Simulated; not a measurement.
# Infrared lines of CaSe

CaSe (space group Fm3̄m, No. 225), a = 5.790 Å. The modes were computed with LDA by linear response (a plane-wave cutoff of 1061 eV and 8 × 8 × 8 k-points), at the computed lattice constants. Each line is drawn with a width of 10 cm⁻¹, chosen for the plot; the lines are those of transverse modes, and the longitudinal ones of polar modes lie higher.

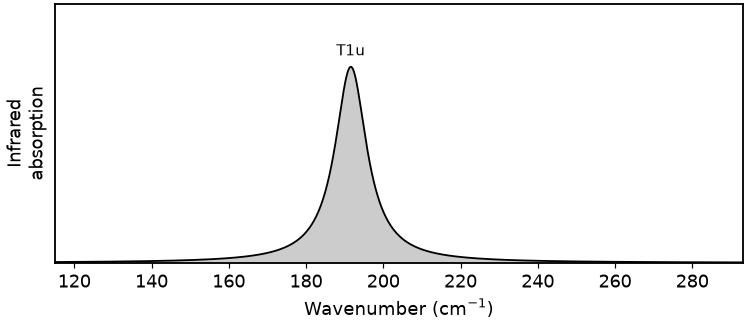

With two atoms in the primitive cell there are 3 optical modes. The two transverse ones lie at 191.6 cm⁻¹; the longitudinal one is lifted by its electric field. The vibrations raise the dielectric constant from 6.01 (electrons alone) to 11.76. By the Lyddane–Sachs–Teller relation the longitudinal partner of the single infrared mode then lies at 268 cm⁻¹.

Cost of the run (DFPT phonons, LDA, CaSe, 2 atoms, k-mesh 8×8×8, cutoff 1061.2 eV): 39 s of wall time on 4 threads of Intel Xeon at 2.70GHz, shared host.
